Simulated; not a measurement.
**CH6FNOSn: one molecule under many settings**

How do the results and run time of CH6FNOSn respond when the settings are drawn wide?

Computed with an electronic-structure code, Gaussian basis. Level: the settings change from run to run.

## (1) The geometry

The geometry comes from an earlier relaxation with PBE0-D4 in a triple-zeta def2 set; it is a stationary point, not always the lowest conformer. Sn takes a core potential in def2 sets; no spin-orbit term is included.

11 atoms, charge 0, spin multiplicity 1.

Atoms are counted from 1 here; the program's logs count them from 0.

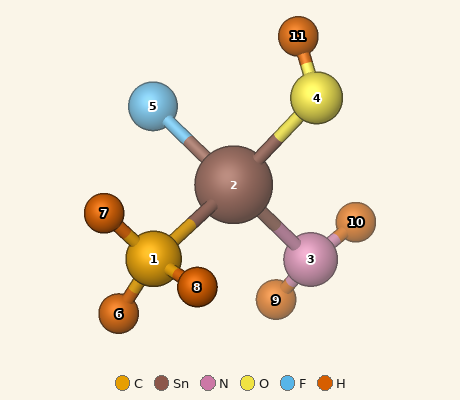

The geometry (carbon amber, tin brown, nitrogen pink, oxygen yellow, fluorine blue, hydrogen orange); atoms are numbered from 1 in the order of the file.

As a file:

```xyz
11
charge 0, multiplicity 1
C    -1.3017    1.1458   -0.4756
Sn    0.2055   -0.1128    0.3019
N     1.3415   -1.0354   -1.0618
O    -0.4441   -1.5308    1.4751
F     1.2837    0.9499    1.5090
H    -0.8835    1.7876   -1.2502
H    -1.6987    1.7584    0.3326
H    -2.0958    0.5316   -0.8987
H     1.9063   -0.4241   -1.6362
H     1.9402   -1.7477   -0.6643
H    -0.1880   -1.3797    2.3888
```

## (2) CCSD(T)/STO-3G

in.yaml

```yaml
crystal:
  periodic: [false, false, false]
  atoms:
    - {symbol: C, position_ang: [-1.301750, 1.145849, -0.475551]}
    - {symbol: Sn, position_ang: [0.205528, -0.112780, 0.301881]}
    - {symbol: N, position_ang: [1.341492, -1.035374, -1.061773]}
    - {symbol: O, position_ang: [-0.444108, -1.530845, 1.475104]}
    - {symbol: F, position_ang: [1.283730, 0.949907, 1.509037]}
    - {symbol: H, position_ang: [-0.883461, 1.787561, -1.250196]}
    - {symbol: H, position_ang: [-1.698712, 1.758354, 0.332561]}
    - {symbol: H, position_ang: [-2.095807, 0.531648, -0.898729]}
    - {symbol: H, position_ang: [1.906288, -0.424065, -1.636181]}
    - {symbol: H, position_ang: [1.940153, -1.747655, -0.664325]}
    - {symbol: H, position_ang: [-0.187955, -1.379699, 2.388771]}
basis:
  gaussian: {orbitals: STO-3G}
hamiltonian: {xc: {name: HF}}
correlation: {method: ccsd_t}
```

The run is started by

```bash
$ dft run in.yaml --threads 4 --pin off --events-out ev --progress --plain --max-ram 10444MiB
```

Output:

```text
Functional definition: HF
  name "HF"
  cite "Fock, Z. Phys. 61, 126 (1930) doi:10.1007/BF01340294"
  parent pbe
  exchange = exact_x
  correlation = 0
731 factors; integrals over basis functions are off by at most 3.0e-5 eV
mean field evaluation 1: about -169519.3231 eV, gradient 2.8e1 eV
mean field evaluation 2: about -169519.4358 eV, gradient 2.8e1 eV
mean field evaluation 4: about -169522.9677 eV, gradient 1.8e0 eV
mean field evaluation 8: about -169522.9832 eV, gradient 6.8e-2 eV
mean field evaluation 16: about -169522.8386 eV, gradient 4.5e-1 eV
mean field -169522.98327349 eV, -6229.8547284955 hartree, gradient 2.4e-6 eV, S^2 0.000000; 0 other end points of the search recorded, 0 dependent functions left out
22 core orbitals not correlated: weight in the atoms' cores, before any rotation towards them, 1.000 or more for the frozen orbitals, at most 0.000 for the correlated occupied ones
reference -169522.98327349 eV, -6229.8547284955 hartree; 21, 21 occupied and 10, 10 virtual orbitals, 731 factors
second order -4.84368904 eV of doubles, -0.00000000 eV of singles
cycle   1  -5.69278714 eV  change   -8.5e-1 eV  update   9.2e-2
cycle   2  -6.11220892 eV  change   -4.2e-1 eV  update   3.2e-2
cycle   3  -6.20735656 eV  change   -9.5e-2 eV  update   1.4e-2
cycle   4  -6.21391434 eV  change   -6.6e-3 eV  update   3.3e-3
cycle   5  -6.21343827 eV  change    4.8e-4 eV  update   1.2e-3
cycle   6  -6.21323606 eV  change    2.0e-4 eV  update   4.2e-4
cycle   7  -6.21319053 eV  change    4.6e-5 eV  update   1.5e-4
cycle   8  -6.21315418 eV  change    3.6e-5 eV  update   5.8e-5
cycle   9  -6.21315411 eV  change    7.8e-8 eV  update   1.8e-5
perturbative correction -0.13116416 eV, -0.0048201938 hartree
Total energy: -169529.32759175 eV, -6230.0878778913 hartree
```

Run time: 0.5 s. Hardware: 4 threads of Intel Xeon Platinum 8488C, shared host.

T1 0.010.

## (3) revPBE0/def2-mTZVP

Edit in.yaml of step 2 so:

```diff
@@ -15,4 +15,3 @@
 basis:
-  gaussian: {orbitals: STO-3G}
-hamiltonian: {xc: {name: HF}}
-correlation: {method: ccsd_t}
+  gaussian: {orbitals: def2-mTZVP}
+hamiltonian: {xc: {name: revPBE0}}
```

The command is unchanged.

Output (excerpt; [...] marks lines left out):

```text
Functional definition: revPBE0
  name "revPBE0"
  cite "Zhang & Yang, Phys. Rev. Lett. 80, 890 (1998) doi:10.1103/PhysRevLett.80.890"
  cite "Adamo & Barone, J. Chem. Phys. 110, 6158 (1999) doi:10.1063/1.478522"
  cite "Perdew, Burke & Ernzerhof, Phys. Rev. Lett. 77, 3865 (1996) doi:10.1103/PhysRevLett.77.3865"
[...]
1309 factors; their error is unknown
[...]
mean field -13222.12430667 eV, -485.9041059924 hartree, gradient 3.2e-5 eV, S^2 0.000000; 0 other end points of the search recorded, 0 dependent functions left out
reference -13222.12435718 eV, -485.9041078485 hartree; 29, 29 occupied and 106, 106 virtual orbitals, 1309 factors
Total energy: -13222.12435718 eV, -485.9041078485 hartree
```

It took 0.95 s on 4 threads of Intel Xeon Platinum 8488C, shared host.

## (4) LC-wPBE/ANO-RCC-VTZP

Edit in.yaml of step 3 so:

```diff
@@ -15,3 +15,4 @@
 basis:
-  gaussian: {orbitals: def2-mTZVP}
-hamiltonian: {xc: {name: revPBE0}}
+  gaussian: {orbitals: ANO-RCC-VTZP}
+hamiltonian: {xc: {name: LC-wPBE}}
+output: {forces: true}
```

Launched as before.

Output (excerpt; [...] marks lines left out):

```text
Functional definition: LC-wPBE
  name "LC-wPBE"
  cite "Vydrov & Scuseria, J. Chem. Phys. 125, 234109 (2006) doi:10.1063/1.2409292"
  cite "Heyd & Scuseria, J. Chem. Phys. 120, 7274 (2004) doi:10.1063/1.1668634"
  cite "Ernzerhof & Perdew, J. Chem. Phys. 109, 3313 (1998) doi:10.1063/1.476928"
  cite "Perdew, Burke & Ernzerhof, Phys. Rev. Lett. 77, 3865 (1996) doi:10.1103/PhysRevLett.77.3865"
  parent pbe
[...]
1873 factors; their error is unknown
594 factors; integrals over basis functions are off by at most 1.8e-5 eV
[...]
mean field -175454.83019515 eV, -6447.8460821165 hartree, gradient 2.5e-5 eV, S^2 0.000000; 0 other end points of the search recorded, 0 dependent functions left out
[...]
reference -175454.83019516 eV, -6447.8460821170 hartree; 43, 43 occupied and 229, 229 virtual orbitals, 1873 factors
Total energy: -175454.83019516 eV, -6447.8460821170 hartree
Relativity: scalar
[...]
Atom 1 at     0.205528    -0.112780     0.301881 Å, force    -0.139829    -0.089914    -0.196380 eV/Å
Atom 2 at     1.341492    -1.035374    -1.061773 Å, force     0.022209     0.202096     0.280323 eV/Å
Atom 3 at    -0.444108    -1.530845     1.475104 Å, force     0.144431     0.239542     0.006510 eV/Å
Atom 4 at     1.283730     0.949907     1.509037 Å, force    -0.051715    -0.071704    -0.073222 eV/Å
Atom 5 at    -0.883461     1.787561    -1.250196 Å, force    -0.052486    -0.038474     0.057383 eV/Å
Atom 6 at    -1.698712     1.758354     0.332561 Å, force     0.009554    -0.032934    -0.078437 eV/Å
Atom 7 at    -2.095807     0.531648    -0.898729 Å, force     0.051805     0.062782     0.029992 eV/Å
Atom 8 at     1.906288    -0.424065    -1.636181 Å, force    -0.061716    -0.076497     0.005947 eV/Å
Atom 9 at     1.940153    -1.747655    -0.664325 Å, force    -0.065855     0.027169    -0.070285 eV/Å
Atom 10 at    -0.187955    -1.379699     2.388771 Å, force    -0.058905    -0.072609    -0.075965 eV/Å
Dipole moment:    -0.084101     0.186884    -0.330642 e Å
```

Wall time 13 s (4 threads of Intel Xeon Platinum 8488C, shared host); peak memory 1.1 GiB.

Largest force 0.346 eV/Å, dipole 1.87 D.

## (5) B3LYP5/def2-mTZVPP

This run has density fitting with def2-universal-jkfit, the search for lower states set to light.

Edit in.yaml of step 4 so:

```diff
@@ -15,4 +15,4 @@
 basis:
-  gaussian: {orbitals: ANO-RCC-VTZP}
-hamiltonian: {xc: {name: LC-wPBE}}
-output: {forces: true}
+  gaussian: {orbitals: def2-mTZVPP, fitting: {mean_field: def2-universal-jkfit}}
+hamiltonian: {xc: {name: B3LYP5}}
+scf: {lower_state_search: light}
```

The command is unchanged.

Output (excerpt; [...] marks lines left out):

```text
Functional definition: B3LYP5
  name "B3LYP5"
  cite "Stephens, Devlin, Chabalowski & Frisch, J. Phys. Chem. 98, 11623 (1994) doi:10.1021/j100096a001"
  cite "Becke, Phys. Rev. A 38, 3098 (1988) doi:10.1103/PhysRevA.38.3098"
  cite "Lee, Yang & Parr, Phys. Rev. B 37, 785 (1988) doi:10.1103/PhysRevB.37.785"
  cite "Vosko, Wilk & Nusair, Can. J. Phys. 58, 1200 (1980) doi:10.1139/p80-159"
[...]
632 factors; integrals over basis functions are off by at most 1.6e0 eV
[...]
mean field -13221.25626680 eV, -485.8722061156 hartree, gradient 2.7e-5 eV, S^2 0.000000; 0 other end points of the search recorded, 0 dependent functions left out
reference -13221.25655129 eV, -485.8722165703 hartree; 29, 29 occupied and 128, 128 virtual orbitals, 632 factors
Total energy: -13221.25655129 eV, -485.8722165703 hartree
```

It took 0.95 s on 4 threads of Intel Xeon Platinum 8488C, shared host.

## (6) PBE-QIDH/def2-SVP

Edit in.yaml of step 5 so:

```diff
@@ -15,4 +15,4 @@
 basis:
-  gaussian: {orbitals: def2-mTZVPP, fitting: {mean_field: def2-universal-jkfit}}
-hamiltonian: {xc: {name: B3LYP5}}
-scf: {lower_state_search: light}
+  gaussian: {orbitals: def2-SVP}
+hamiltonian: {xc: {name: PBE-QIDH}}
+output: {forces: true}
```

Same command.

Output (excerpt; [...] marks lines left out):

```text
Functional definition: PBE-QIDH
  name "PBE-QIDH"
  cite "Brémond, Sancho-García, Pérez-Jiménez & Adamo, J. Chem. Phys. 141, 031101 (2014) doi:10.1063/1.4890314"
  cite "Perdew, Burke & Ernzerhof, Phys. Rev. Lett. 77, 3865 (1996) doi:10.1103/PhysRevLett.77.3865"
[...]
1200 factors; integrals over basis functions are off by at most 9.4e-4 eV
[...]
mean field -13189.59102443 eV, -484.7085299219 hartree, gradient 8.9e-7 eV, S^2 0.000000; 0 other end points of the search recorded, 0 dependent functions left out
8 core orbitals not correlated: weight in the atoms' cores, before any rotation towards them, 1.000 or more for the frozen orbitals, at most 0.000 for the correlated occupied ones
reference -13189.59103708 eV, -484.7085303869 hartree; 21, 21 occupied and 83, 83 virtual orbitals, 1200 factors
second order -24.84969852 eV of doubles, -0.00000000 eV of singles
[...]
Atom 1 at     0.205528    -0.112780     0.301881 Å, force    -0.093539     0.116447    -0.252286 eV/Å
Atom 2 at     1.341492    -1.035374    -1.061773 Å, force     0.003909     0.050910     0.004692 eV/Å
Atom 3 at    -0.444108    -1.530845     1.475104 Å, force    -0.058352    -0.164852     0.274721 eV/Å
Atom 4 at     1.283730     0.949907     1.509037 Å, force     0.098838     0.071235     0.106599 eV/Å
Atom 5 at    -0.883461     1.787561    -1.250196 Å, force     0.031869     0.098457    -0.112752 eV/Å
Atom 6 at    -1.698712     1.758354     0.332561 Å, force    -0.069398     0.101128     0.098220 eV/Å
Atom 7 at    -2.095807     0.531648    -0.898729 Å, force    -0.118182    -0.067879    -0.059678 eV/Å
Atom 8 at     1.906288    -0.424065    -1.636181 Å, force     0.045282     0.020057    -0.075222 eV/Å
Atom 9 at     1.940153    -1.747655    -0.664325 Å, force     0.036302    -0.073213     0.008884 eV/Å
Atom 10 at    -0.187955    -1.379699     2.388771 Å, force    -0.031370    -0.031560    -0.058164 eV/Å
Dipole moment:    -0.036866     0.178432    -0.291169 e Å
```

Run time: 3.1 s. Hardware: 4 threads of Intel Xeon Platinum 8488C, shared host.

Largest force 0.326 eV/Å, dipole 1.65 D.

(Part 1 of 2 ends here.)
